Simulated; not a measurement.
## V_N (site 1) (+2) in a 126-atom cell of Si3N4 (P6_3/m)

Aim: the structure, spin and electronic states of V_N (site 1) in Si3N4 (P6_3/m) with charge +2. The model is a cell of 126 host atoms with 1 N taken out.

Calculated with an electronic-structure code; plane-wave PAW DFT, PBEsol; relaxation and single points of a defect supercell at fixed charge in a uniform background.

## 1. Starting point

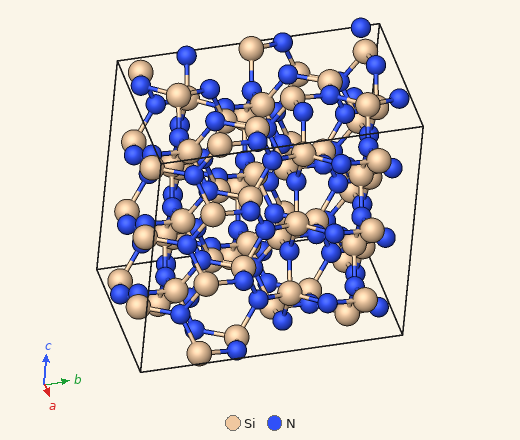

The starting structure, seen slightly off an axis (silicon light orange, nitrogen blue). Bonds to atoms that aren't drawn are left out. Some periodic images of atoms are drawn too.

The cell holds 125 atoms: 54 Si and 71 N. Its edges and angles: a = 13.206 Å, b = 13.206 Å, c = 8.731 Å, α = 90.0°, β = 90.0°, γ = 120.0°. It derives from Si3N4 (space group P6_3/m). Nearest the centre at fractional (0.576, 0.453, 0.583): Si100 at 1.74 Å, Si59 at 1.74 Å, Si56 at 1.74 Å, N62 at 2.78 Å, N122 at 2.82 Å, N81 at 2.82 Å, N115 at 2.82 Å, N74 at 2.82 Å. The cell carries charge +2.

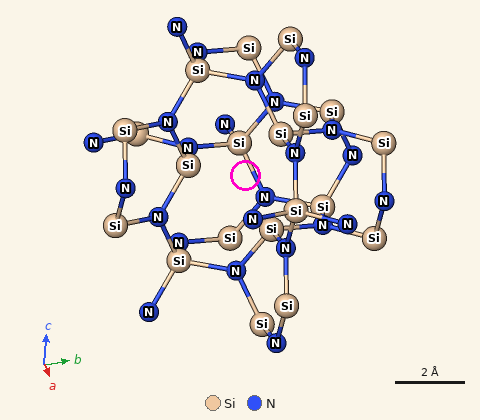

The atoms within 5 Å of the centre. A ring marks the centre wherever it is empty.

Known beforehand: the electronic dielectric constant, (4.29, 4.29, 4.37), and the static one, (8.29, 8.29, 8.25), from a response run on this crystal (DFPT, PBEsol) at that run's own cell.

The cell's shortest repeat is 8.7 Å.

Spin is on, and the cell's moment is fixed at 1 μB.

## 2. Geometry, PBEsol

Random displacements of about 0.05 Å break the site symmetry at the start, so that the relaxation can reach a distorted minimum if there is one. Forces are taken at one point at (¼, ¼, ¼). The cell holds 2 electrons fewer than the neutral one, with a uniform background that keeps it neutral on the whole. The electron count is odd, so at least one spin is unpaired; this run locks the moment at 1 μB.

A first try with fixed occupations did not converge (80 cycles in all, 2.8 min). This run has a Fermi–Dirac width of 0.01 eV.

Input file qp2_M1.relax_smeared/input.yaml:

```yaml
crystal:
  lattice:
    - [11.43668588, 6.60297367, 0.0]
    - [-11.43668588, 6.60297367, 0.0]
    - [0.0, 0.0, 8.73076733]
  atoms:
    - { symbol: Si, position: [0.01950046, 0.80655545, 0.25] }
    - { symbol: Si, position: [0.3528338, 0.47322211, 0.25] }
    - { symbol: Si, position: [0.68616713, 0.13988878, 0.25] }
    - { symbol: Si, position: [0.21294502, 0.01950046, 0.08333333] }
    - { symbol: Si, position: [0.54627835, 0.68616713, 0.08333333] }
    - { symbol: Si, position: [0.87961168, 0.3528338, 0.08333333] }
    - { symbol: Si, position: [0.13988878, 0.45372165, 0.08333333] }
    - { symbol: Si, position: [0.47322211, 0.12038832, 0.08333333] }
    - { symbol: Si, position: [0.80655545, 0.78705498, 0.08333333] }
    - { symbol: Si, position: [0.19344455, 0.21294502, 0.25] }
    - { symbol: Si, position: [0.52677789, 0.87961168, 0.25] }
    - { symbol: Si, position: [0.86011122, 0.54627835, 0.25] }
    - { symbol: Si, position: [0.12038832, 0.6471662, 0.25] }
    - { symbol: Si, position: [0.45372165, 0.31383287, 0.25] }
    - { symbol: Si, position: [0.78705498, 0.98049954, 0.25] }
    - { symbol: Si, position: [0.31383287, 0.86011122, 0.08333333] }
    - { symbol: Si, position: [0.6471662, 0.52677789, 0.08333333] }
    - { symbol: Si, position: [0.98049954, 0.19344455, 0.08333333] }
    - { symbol: "N", position: [0.0, 0.66666667, 0.25] }
    - { symbol: "N", position: [0.33333333, 0.33333333, 0.25] }
    - { symbol: "N", position: [0.66666667, 0.0, 0.25] }
    - { symbol: "N", position: [0.0, 0.33333333, 0.08333333] }
    - { symbol: "N", position: [0.33333333, 0.0, 0.08333333] }
    - { symbol: "N", position: [0.66666667, 0.66666667, 0.08333333] }
    - { symbol: "N", position: [0.21345843, 0.45653274, 0.25] }
    - { symbol: "N", position: [0.54679176, 0.12319941, 0.25] }
    - { symbol: "N", position: [0.8801251, 0.78986608, 0.25] }
    - { symbol: "N", position: [0.09025902, 0.8801251, 0.08333333] }
    - { symbol: "N", position: [0.42359235, 0.54679176, 0.08333333] }
    - { symbol: "N", position: [0.75692569, 0.21345843, 0.08333333] }
    - { symbol: "N", position: [0.12319941, 0.57640765, 0.08333333] }
    - { symbol: "N", position: [0.45653274, 0.24307431, 0.08333333] }
    - { symbol: "N", position: [0.78986608, 0.90974098, 0.08333333] }
    - { symbol: "N", position: [0.21013392, 0.09025902, 0.25] }
    - { symbol: "N", position: [0.54346726, 0.75692569, 0.25] }
    - { symbol: "N", position: [0.87680059, 0.42359235, 0.25] }
    - { symbol: "N", position: [0.1198749, 0.21013392, 0.08333333] }
    - { symbol: "N", position: [0.45320824, 0.87680059, 0.08333333] }
    - { symbol: "N", position: [0.78654157, 0.54346726, 0.08333333] }
    - { symbol: "N", position: [0.24307431, 0.78654157, 0.25] }
    - { symbol: "N", position: [0.57640765, 0.45320824, 0.25] }
    - { symbol: "N", position: [0.90974098, 0.1198749, 0.25] }
    - { symbol: Si, position: [0.01950046, 0.80655545, 0.58333333] }
    - { symbol: Si, position: [0.3528338, 0.47322211, 0.58333333] }
    - { symbol: Si, position: [0.68616713, 0.13988878, 0.58333333] }
    - { symbol: Si, position: [0.21294502, 0.01950046, 0.41666667] }
    - { symbol: Si, position: [0.54627835, 0.68616713, 0.41666667] }
    - { symbol: Si, position: [0.87961168, 0.3528338, 0.41666667] }
    - { symbol: Si, position: [0.13988878, 0.45372165, 0.41666667] }
    - { symbol: Si, position: [0.47322211, 0.12038832, 0.41666667] }
    - { symbol: Si, position: [0.80655545, 0.78705498, 0.41666667] }
    - { symbol: Si, position: [0.19344455, 0.21294502, 0.58333333] }
    - { symbol: Si, position: [0.52677789, 0.87961168, 0.58333333] }
    - { symbol: Si, position: [0.86011122, 0.54627835, 0.58333333] }
    - { symbol: Si, position: [0.12038832, 0.6471662, 0.58333333] }
    - { symbol: Si, position: [0.45372165, 0.31383287, 0.58333333] }
    - { symbol: Si, position: [0.78705498, 0.98049954, 0.58333333] }
    - { symbol: Si, position: [0.31383287, 0.86011122, 0.41666667] }
    - { symbol: Si, position: [0.6471662, 0.52677789, 0.41666667] }
    - { symbol: Si, position: [0.98049954, 0.19344455, 0.41666667] }
    - { symbol: "N", position: [0.0, 0.66666667, 0.58333333] }
    - { symbol: "N", position: [0.33333333, 0.33333333, 0.58333333] }
    - { symbol: "N", position: [0.66666667, 0.0, 0.58333333] }
    - { symbol: "N", position: [0.0, 0.33333333, 0.41666667] }
    - { symbol: "N", position: [0.33333333, 0.0, 0.41666667] }
    - { symbol: "N", position: [0.66666667, 0.66666667, 0.41666667] }
    - { symbol: "N", position: [0.21345843, 0.45653274, 0.58333333] }
    - { symbol: "N", position: [0.54679176, 0.12319941, 0.58333333] }
    - { symbol: "N", position: [0.8801251, 0.78986608, 0.58333333] }
    - { symbol: "N", position: [0.09025902, 0.8801251, 0.41666667] }
    - { symbol: "N", position: [0.42359235, 0.54679176, 0.41666667] }
    - { symbol: "N", position: [0.75692569, 0.21345843, 0.41666667] }
    - { symbol: "N", position: [0.12319941, 0.57640765, 0.41666667] }
    - { symbol: "N", position: [0.45653274, 0.24307431, 0.41666667] }
    - { symbol: "N", position: [0.78986608, 0.90974098, 0.41666667] }
    - { symbol: "N", position: [0.21013392, 0.09025902, 0.58333333] }
    - { symbol: "N", position: [0.54346726, 0.75692569, 0.58333333] }
    - { symbol: "N", position: [0.87680059, 0.42359235, 0.58333333] }
    - { symbol: "N", position: [0.1198749, 0.21013392, 0.41666667] }
    - { symbol: "N", position: [0.45320824, 0.87680059, 0.41666667] }
    - { symbol: "N", position: [0.78654157, 0.54346726, 0.41666667] }
    - { symbol: "N", position: [0.24307431, 0.78654157, 0.58333333] }
    - { symbol: "N", position: [0.90974098, 0.1198749, 0.58333333] }
    - { symbol: Si, position: [0.01950046, 0.80655545, 0.91666667] }
    - { symbol: Si, position: [0.3528338, 0.47322211, 0.91666667] }
    - { symbol: Si, position: [0.68616713, 0.13988878, 0.91666667] }
    - { symbol: Si, position: [0.21294502, 0.01950046, 0.75] }
    - { symbol: Si, position: [0.54627835, 0.68616713, 0.75] }
    - { symbol: Si, position: [0.87961168, 0.3528338, 0.75] }
    - { symbol: Si, position: [0.13988878, 0.45372165, 0.75] }
    - { symbol: Si, position: [0.47322211, 0.12038832, 0.75] }
    - { symbol: Si, position: [0.80655545, 0.78705498, 0.75] }
    - { symbol: Si, position: [0.19344455, 0.21294502, 0.91666667] }
    - { symbol: Si, position: [0.52677789, 0.87961168, 0.91666667] }
    - { symbol: Si, position: [0.86011122, 0.54627835, 0.91666667] }
    - { symbol: Si, position: [0.12038832, 0.6471662, 0.91666667] }
    - { symbol: Si, position: [0.45372165, 0.31383287, 0.91666667] }
    - { symbol: Si, position: [0.78705498, 0.98049954, 0.91666667] }
    - { symbol: Si, position: [0.31383287, 0.86011122, 0.75] }
    - { symbol: Si, position: [0.6471662, 0.52677789, 0.75] }
    - { symbol: Si, position: [0.98049954, 0.19344455, 0.75] }
    - { symbol: "N", position: [0.0, 0.66666667, 0.91666667] }
    - { symbol: "N", position: [0.33333333, 0.33333333, 0.91666667] }
    - { symbol: "N", position: [0.66666667, 0.0, 0.91666667] }
    - { symbol: "N", position: [0.0, 0.33333333, 0.75] }
    - { symbol: "N", position: [0.33333333, 0.0, 0.75] }
    - { symbol: "N", position: [0.66666667, 0.66666667, 0.75] }
    - { symbol: "N", position: [0.21345843, 0.45653274, 0.91666667] }
    - { symbol: "N", position: [0.54679176, 0.12319941, 0.91666667] }
    - { symbol: "N", position: [0.8801251, 0.78986608, 0.91666667] }
    - { symbol: "N", position: [0.09025902, 0.8801251, 0.75] }
    - { symbol: "N", position: [0.42359235, 0.54679176, 0.75] }
    - { symbol: "N", position: [0.75692569, 0.21345843, 0.75] }
    - { symbol: "N", position: [0.12319941, 0.57640765, 0.75] }
    - { symbol: "N", position: [0.45653274, 0.24307431, 0.75] }
    - { symbol: "N", position: [0.78986608, 0.90974098, 0.75] }
    - { symbol: "N", position: [0.21013392, 0.09025902, 0.91666667] }
    - { symbol: "N", position: [0.54346726, 0.75692569, 0.91666667] }
    - { symbol: "N", position: [0.87680059, 0.42359235, 0.91666667] }
    - { symbol: "N", position: [0.1198749, 0.21013392, 0.75] }
    - { symbol: "N", position: [0.45320824, 0.87680059, 0.75] }
    - { symbol: "N", position: [0.78654157, 0.54346726, 0.75] }
    - { symbol: "N", position: [0.24307431, 0.78654157, 0.91666667] }
    - { symbol: "N", position: [0.57640765, 0.45320824, 0.91666667] }
    - { symbol: "N", position: [0.90974098, 0.1198749, 0.91666667] }
  host:
    repeats: [1, 1, 3]
    atoms:
      - { symbol: Si, position: [0.01950046, 0.80655545, 0.75] }
      - { symbol: Si, position: [0.3528338, 0.47322211, 0.75] }
      # ... 40 more atoms of the perfect host
total_charge: 2
basis:
  ecutwfc: 420
  xc_grid: 2
hamiltonian:
  xc: pbesol
  pseudopotentials: { kind: paw, paw: { folder: soft_1 }, xc_functional: pbe }
kpoints:
  mp_grid: { grid: [1, 1, 1], shift: [0.25, 0.25, 0.25] }
magnetization:
  spin_polarized: true
  initial_magnetization: 1
  spin_locking: { lock_magnetization: hard }
scf:
  occupations: { method: fermi_dirac, width: 0.01 }
  max_iter: 80
output:
  forces: true
  charged_corrections:
    epsilon: [4.29, 4.29, 4.37]
    static_epsilon: [8.29, 8.29, 8.25]
    defect_position: [0.576408, 0.453208, 0.583333]
relax:
  f_tol: 0.02
  max_steps: 80
  random_displacement: { amplitude: 0.05, seed: 1797 }
checkpoint:
  write: "../qp2_M1.relax_smeared.run"
  compress: false
  write_wavefunctions: true
  write_every: 100000
```

The run is started by

```console
$ dft run input.yaml --threads 8 --pin off --max-ram 22609MiB --backend cpu --events-out ev --progress --plain --runs-dir out
```

Numbers of over 12 decimals in the logs are rounded to 6 here.

What it wrote:

```text
[... repeated set-up lines and file paths are left out, and long positions are rounded to six places ...]
Engine: dft, aarch64-unknown-linux-gnu
Pseudopotentials: kind: paw
Pseudopotential: Si, paw, valence charge 4, recommended cutoff 420 eV (normal), soft_1/Si.paw
Pseudopotential: N, paw, valence charge 5, recommended cutoff 420 eV (normal), soft_1/N.paw
Functional definition: PBEsol
  exchange = pbesol_x
  correlation = pbesol_c
Crystal: 125 atoms, lattice volume = 1318.628 Å³
Basis set: ecut = 420 eV, 25805 PW (Γ), exchange–correlation on 180×180×120 points (8 copies of the dense FFT grid, shifted against one another)
Bands: 410, of which v1, the nominal top of the filled ones, is band 285 counted from 1 (284 counted from 0)
Symmetry: 1 space group operations
k-points: 1
Non-local potential: Si, projectors of the file, l = 0: 2, l = 1: 2, l = 2: 1
Non-local potential: N, projectors of the file, l = 0: 2, l = 1: 2, l = 2: 1
PAW form: soft (Blöchl's): semilocal exchange-correlation on the pseudo side does not see the compensation charge
PAW frozen core: Si, regenerated for the run's functional, and the local potential with it (the file was generated under x = pbe(κ = 0.804, μ = 0.219515), c = pbe(β = 0.066725))
PAW frozen core: N, regenerated for the run's functional, and the local potential with it (the file was generated under x = pbe(κ = 0.804, μ = 0.219515), c = pbe(β = 0.066725))
PAW one-centre angular grid: Si, 110 points (default); XC on 64 Gauss nodes
PAW one-centre angular grid: N, 110 points (default); XC on 64 Gauss nodes
Initial density: superposition of atomic densities (chi_scale 0.1, normalization cell, long waves kept (reshape's long-wave potential 0.16 eV rms))
Starting moments: Σ|m| = 1 μB on 125 of 125 sites
Initial wavefunctions: pseudopotential atomic-orbital guess
Functional: x = pbesol(κ = 0.804, μ = 0.123457), c = pbesol(β = 0.046)
SCF iter   1: F=—  HF=-60692.680978 eV  |F-HF|=—  |Δ(HF+E_count)|=         —  Δρ=7.57e-2 (↑7.54e-2 ↓7.57e-2)  dr2=3.23e2  dr2_m=6.30e-2  M=1.000 μB ∫|m|=1.022 μB  β_m=0.30  ethr=3.10e-3  ⟨swp⟩=6.0  Hψ=3718  notcnv=0  defer=120
preconditioner: auto → Resta (q_TF=auto, 2.372 Å⁻¹)  ε∞=3.6  [insulator: Δε(μ)=0.413 eV  Ē_g=15.211 eV  σ=0.010 eV  W_gap=1.00  n_scr=282 (ndim 8)  ℏωp=24.4 eV  f_vac=0.010  D(μ)=0.00/eV (n_scr^D=0)  ε∞_Penn≈3.6]
spin=Collinear: Resta preconditioning applied to the charge; magnetization (m = ρ↑ − ρ↓) channel mixes plain (no charge-response kernel on spin).
SCF iter   2: F=—  HF=-60615.574664 eV  |F-HF|=—  |Δ(HF+E_count)|=    7.71e1  Δρ=3.79e-2 (↑3.79e-2 ↓3.75e-2)  dr2=7.70e1  dr2_m=3.64e-2  M=1.000 μB ∫|m|=1.016 μB  β_m=0.43  ethr=3.10e-3  ⟨swp⟩=3.0  Hψ=1533  notcnv=0  defer=238
SCF iter   3: F=—  HF=-60594.038993 eV  |F-HF|=—  |Δ(HF+E_count)|=    2.15e1  Δρ=1.48e-2 (↑1.44e-2 ↓1.48e-2)  dr2=6.53e0  dr2_m=2.22e-2  M=1.000 μB ∫|m|=1.069 μB  β_m=0.63  ethr=3.10e-3  ⟨swp⟩=4.0  Hψ=1178  notcnv=0  defer=238
SCF iter   4: F=—  HF=-60593.553826 eV  |F-HF|=—  |Δ(HF+E_count)|=   4.85e-1  Δρ=1.14e-2 (↑5.08e-3 ↓1.14e-2)  dr2=5.13e0  dr2_m=2.00e-1  M=1.000 μB ∫|m|=1.151 μB  β_m=0.53  ethr=1.15e-3  ⟨swp⟩=2.0  Hψ=1386  notcnv=0  defer=238
SCF iter   5: F=—  HF=-60593.005344 eV  |F-HF|=—  |Δ(HF+E_count)|=   5.48e-1  Δρ=3.39e-3 (↑1.82e-3 ↓3.39e-3)  dr2=4.52e-1  dr2_m=1.58e-2  M=1.000 μB ∫|m|=1.091 μB  β_m=0.48  ethr=9.02e-4  ⟨swp⟩=3.0  Hψ=1039  notcnv=0  defer=238
SCF iter   6: F=—  HF=-60592.966111 eV  |F-HF|=—  |Δ(HF+E_count)|=   3.92e-2  Δρ=1.35e-3 (↑8.41e-4 ↓1.35e-3)  dr2=7.19e-2  dr2_m=3.82e-3  M=1.000 μB ∫|m|=1.081 μB  β_m=0.59  ethr=7.95e-5  ⟨swp⟩=2.0  Hψ=1173  notcnv=0  defer=238
SCF iter   7: F=—  HF=-60592.982655 eV  |F-HF|=—  |Δ(HF+E_count)|=   1.65e-2  Δρ=1.00e-3 (↑4.89e-4 ↓1.00e-3)  dr2=3.76e-2  dr2_m=2.35e-3  M=1.000 μB ∫|m|=1.083 μB  β_m=0.67  ethr=1.26e-5  ⟨swp⟩=4.0  Hψ=1067  notcnv=0  defer=238
[...]
Magnetization: 1.0000 μB (285.0000 up, 284.0000 down)
Absolute magnetization: 1.0820 μB (∫|ρ↑−ρ↓|, with the PAW one-centre terms)
Spin contamination: 0.0004 ħ² per cell (⟨S²⟩ above its minimum at these occupations)
Per-site moments (μB) at R_I (Å): [(-7.787227019746057e-5, 0.716958), (-5.350847720749784e-5, 0.715407), (-0.000122715, 0.715980), [... 122 left out ...]
Free energy (F): -60598.187777 eV
Harris-Foulkes:  -60598.187777 eV  (|F-HF|=1.54e-9)
Internal energy: -60598.184202 eV  (E = F + TS)
E sigma→0 (E₀):  -60598.185989 eV
Entropy (-TS):   -0.003575 eV (-0.029 meV/atom)
Fermi energy:    7.800346 (↑ 9.066975, ↓ 7.796160) eV
--- Per-component energies (eV) ---
  E_band       = 432.597809
  E_kinetic    = 11770.554800
  E_local      = -18265.820569  (includes V_loc(G=0)·N_el)
  E_nonlocal   = 3630.862232
  E_hartree    = 6446.017106
  E_xc         = -7288.139280
  E_vxc        = -8021.766613  (∫ρ·V_xc dr)
  E_paw        = -35667.589252  (= ΣΔE_a)
  E_vpaw       = -1573.329487  (= ΣTr[D̂ρ^β])
  E_aug_tail   = 0.063484  (compensation charges beyond the density's cutoff)
  E_ewald      = -21227.832016
  E_core_change = 3.699294  (= ΣΔE_core)
  E_smearing   = -0.003575  (= −TS)
  E_closure    = 0.000000  (closes the sum)
  E_deformation_potential = 32.389886  (in the stress; not in F)
  Σ components = -60598.187777   (vs F -60598.187777, Δ=0.00e0)
--- Forces (eV/Å), atoms counted from 1 ---
  atom   1  Si    -0.00118296     0.00066933    -0.00015590
  atom   2  Si     0.00088139    -0.00022885    -0.00071779
  [... 53 atoms left out ...]
  atom  56  Si     0.00011072    -0.01176151     0.00088171
  [... 2 atoms left out ...]
  atom  59  Si    -0.00041885    -0.00125843     0.00221471
  [... 2 atoms left out ...]
  atom  62  N      0.00415202    -0.00219915     0.00043217
  [... 3 atoms left out ...]
  atom  66  N      0.00229971     0.00424325    -0.00232746
  [... 7 atoms left out ...]
  atom  74  N      0.00266989    -0.00009587     0.00430921
  [... 6 atoms left out ...]
  atom  81  N      0.00010745     0.00320635    -0.00083489
  [... 18 atoms left out ...]
  atom 100  Si    -0.00185299    -0.00151040    -0.00259790
  [... 6 atoms left out ...]
  atom 107  N      0.00212120     0.00178290     0.00227254
  [... 7 atoms left out ...]
  atom 115  N      0.00092754     0.00018701    -0.00402637
  [... 6 atoms left out ...]
  atom 122  N      0.00115973     0.00283469     0.00220030
  [... 3 atoms left out ...]
  max |Σ_I F_I| component: 8.49e-6 eV/Å
--- Charged-cell corrections in eV (Makov–Payne, q = +2.000 e, ε = [8.290, 8.290, 8.250]) ---
  F (periodic)     = -60598.187777  (uncorrected; the corrections below are reported, never added to it)
  E_corr1          = +0.873158  (monopole, q²α_M/2ε̄L, of the cell on which ε is isotropic)
  F Makov-Payne    = -60597.314619  (F + E_corr1; no measured alignment; for a localised charge, not one spread in a band: unchecked)
  no potential alignment in this run, which stands beside a crystal: run the host's input off dft write-host-input, and read the two finished runs by dft place-levels (neither reads a slab, a wire or a sheet, whose cell leaves a vacuum)
--- Band table (eV) ---
  k-point 0 ↑: bands = ["-9.8787", "-9.7112", "-9.6976", "-9.2521", [... 402 left out ...] "17.0496", "17.0771", "17.1023", "17.1147"]
  k-point 0 ↓: bands = ["-9.8665", "-9.7016", "-9.6824", "-9.2398", [... 402 left out ...] "17.0548", "17.0829", "17.1076", "17.1205"]
--- Relaxed structure (7 steps of the walk, 6 accepted, 0 SCFs on fresh bases) ---
  F+E_penalty+E_count = -60598.18777692 eV   max|allowed force component| = 1.176e-2 eV/Å
  atoms:
    - { symbol: Si, position: [0.018693, 0.806448, 0.250147] }
    - { symbol: Si, position: [0.352872, 0.473029, 0.249825] }
    [... 53 atoms left out ...]
    - { symbol: Si, position: [0.449025, 0.308761, 0.583133] }
    [... 2 atoms left out ...]
    - { symbol: Si, position: [0.646300, 0.526850, 0.417810] }
    [... 2 atoms left out ...]
    - { symbol: N, position: [0.335617, 0.336039, 0.583192] }
[...]
- { symbol: N, position: [0.665300, 0.665665, 0.418958] }
[...]
- { symbol: N, position: [0.461150, 0.246107, 0.417487] }
[...]
- { symbol: N, position: [0.783299, 0.539585, 0.418698] }
    [... 18 atoms left out ...]
    - { symbol: Si, position: [0.646324, 0.526925, 0.748388] }
    [... 6 atoms left out ...]
    - { symbol: N, position: [0.665325, 0.665725, 0.747320] }
    [... 7 atoms left out ...]
    - { symbol: N, position: [0.461158, 0.246118, 0.748815] }
    [... 6 atoms left out ...]
    - { symbol: N, position: [0.783343, 0.539669, 0.747428] }
    [... 3 atoms left out ...]
[key lines of the parts left out:]
SCF converged after 10 iterations
```

The job ended after 5.3 min (8 threads of Arm Neoverse V2, shared host; peak memory 5.5 GiB; 40 min of CPU time).

(Part 1 of 3 ends here.)

[Logs are printed without paths, hosts, clocks, repeated set-up lines and the standing remarks that a program may print on its own settings, such as how far it seeks lower states.]

[Hosts, paths, dates, database ids (printed as entryN), source tags and the programs' standing remarks are cut or masked in the printed files.]

[A defect's name tells the site on which it was built; relaxed atoms can leave that site.]

[For some hosts the program warned that the k-mesh of the response run may be too coarse for force constants and the static dielectric constant; such warnings are not shown here.]
